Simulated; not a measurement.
# La: crystal structure

La (space group I4/mmm, No. 139), with a = 6.066 Å and c = 7.315 Å. The picture shows the structure after relaxing cell and atoms with PBEsol.

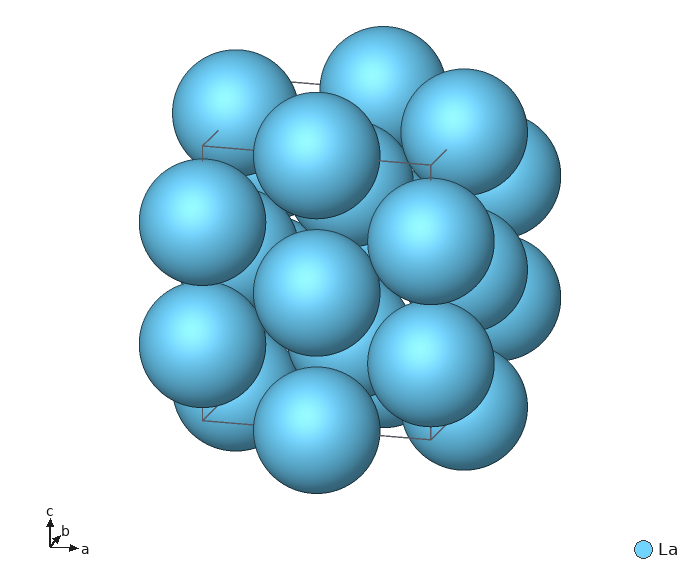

Balls are drawn so that nearest neighbours touch.

Of the 8 La atoms in the cell, 4 have nine La neighbours, five at 3.25–3.44 Å and four at 3.65 Å. The other 4 have ten La neighbours, four at 3.44 Å and six at 3.65–3.66 Å.

The conventional cell holds 8 formula units in 269.2 Å³, which makes a density of 6.85 g/cm³. Whether La takes this structure at room conditions isn't tested here.

The underlying crystal structure is not the ambient form of La, or its cell was measured under non-ambient conditions.

Run time: 17 s on 4 threads of Arm Neoverse V2, shared host (cell relaxation, PBEsol, La, 4 atoms, k-mesh 10×10×10, cutoff 420 eV).
